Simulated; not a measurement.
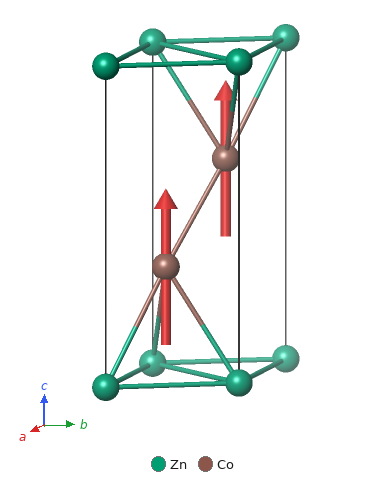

View slightly off an axis, drawn as a ball-and-stick model. Thin lines show the simulation cell, with boundary atoms drawn in all their periodic places. Arrows are the site magnetic moments above 0.25 μB; longer means larger, and red and blue are up and down (without spin-orbit coupling the axis itself is arbitrary).

This is the state reached for ZnCo2. Theory: DFT PBEsol, scalar-relativistic, plane waves, PAW. Numerical settings: a 420 eV plane-wave basis, a 21×21×8 grid in reciprocal space, Gaussian smearing of 0.1 eV, collinear spins.

Q: Read the magnetic state from the picture.

A: Ferromagnetic (within this cell). Site moments: 2 Co +1.5 μB. The net spin moment of the whole cell is 2.9 μB.

The initial geometry was a structure listed in the Materials Project, with elements exchanged, so it need not be a known form of the compound. The structure drawn was relaxed with DFT PBEsol, scalar-relativistic, plane waves, PAW.

Timing: the PBEsol cell relaxation behind this (3 atoms in its input) took 2.9 min (wall time) on one thread (processor not recorded). The program was a development build.
